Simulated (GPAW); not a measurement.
Consider BaS (Fm-3m).

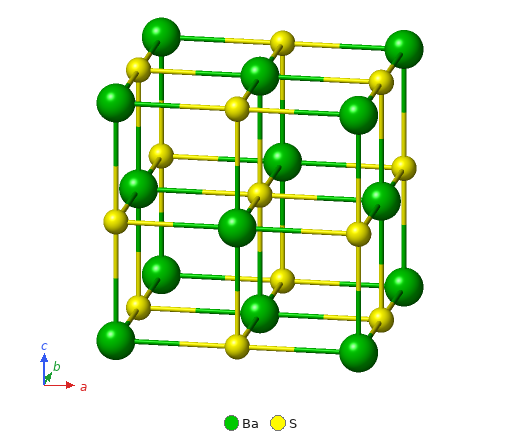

The structure (barium green, sulfur yellow). Some periodic images of atoms are drawn too.

```xyz
2
Lattice="0.0000 3.1938 3.1938 3.1938 0.0000 3.1938 3.1938 3.1938 0.0000" Properties=species:S:1:pos:R:3 pbc="T T T"
Ba    0.0000    0.0000    0.0000
S     3.1938    3.1938    3.1938
```

Absorber: atom 2, with 6 Ba at 3.19 Å (octahedral, site symmetry m-3m). Method: GPAW, PBE, full core hole (charged cell), 8-atom cell with 6.4 Å between holes, 4×4×4 k points, dipole transitions, Gaussian full width 0.9 eV up to 4 eV, rising linearly to 3.5 eV at 25 eV.

**Question.** What does the S K edge look like?

Main maxima up to 24 eV above the zero (height): 3.2 eV (2.16), 5.3 eV (1.69), 11.3 eV (1.18), 15.6 eV (1.17) and 20.8 eV (1.22). A K edge sees empty p states on the absorber. The total-energy difference plus the lowest empty eigenvalue puts the zero at 2482.45 eV. One term is added: -16.94 eV, since the hole is spin-paired here and a spin-polarised one costs that much less in the free atom (computed apart). The photon energy is then 2465.51 eV. The functional and the charged cell's background leave an error of a few eV in such absolute values.

The S K spectrum (energy from the lowest empty level; intensity scaled to a mean of 1 over the first 20 eV):

```csv
E (eV),intensity
-2.0,0.00
-0.5,0.00
1.0,0.29
2.5,1.73
4.0,1.12
5.5,1.62
7.0,0.80
8.5,0.70
10.0,0.85
11.5,1.17
13.0,0.85
14.5,1.06
16.0,1.16
17.5,0.92
19.0,0.91
20.5,1.21
22.0,1.06
23.5,0.77
25.0,0.69
26.5,0.88
28.0,1.01
29.5,0.93
```

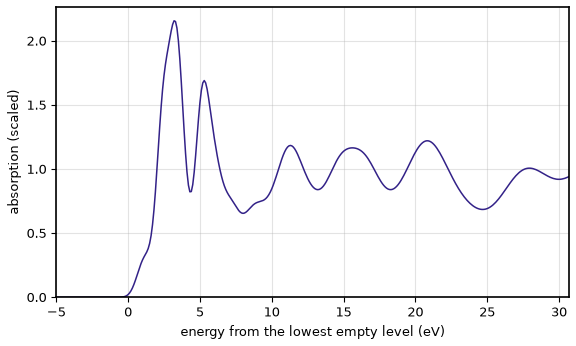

The S K edge.

The holes are only 6.4 Å apart, so the shape is probably not converged with cell size; no larger cell was run here. The mesh is coarse (0.25 Å⁻¹ between points), so small maxima may be mesh ripples. Lifetime broadening is put in by hand, and intensities beyond about 20 eV depend on it and on the partial waves. The structure is a published determination, not relaxed.

Measured cost of the runs behind these results (GPAW, PBE, BaS, cutoff 430 eV), all on 4 MPI ranks of AMD EPYC 9R14 (Zen 4), shared host:

| run | atoms | k-mesh | spectrum's k-mesh | empty bands | core hole | wall time |
| --- | --- | --- | --- | --- | --- | --- |
| SCF | 2 | 7×7×7 | – | – | – | 5 s |
| core-level spectrum | 8 | 3×3×3 | 4×4×4 | 158 | FCH | 33 s |

[Banner, clock and machine lines of the logs are left out without a mark of their own.]

[Logs are printed without paths, hosts, clocks, repeated set-up lines and the standing remarks that a program may print on its own settings, such as how far it seeks lower states.]

[Hosts, paths, dates, database ids (printed as entryN), source tags and the programs' standing remarks are cut or masked in the printed files.]

[Lists of maxima count a maximum above −3 eV only where it reaches 4 % of the highest in the window and stands out from its surroundings by 2 % of it (1.5 % where it reaches 55 %); shoulders and weaker maxima are passed over, and of the rest the first, up to two pre-edge ones and the few strongest are named.]
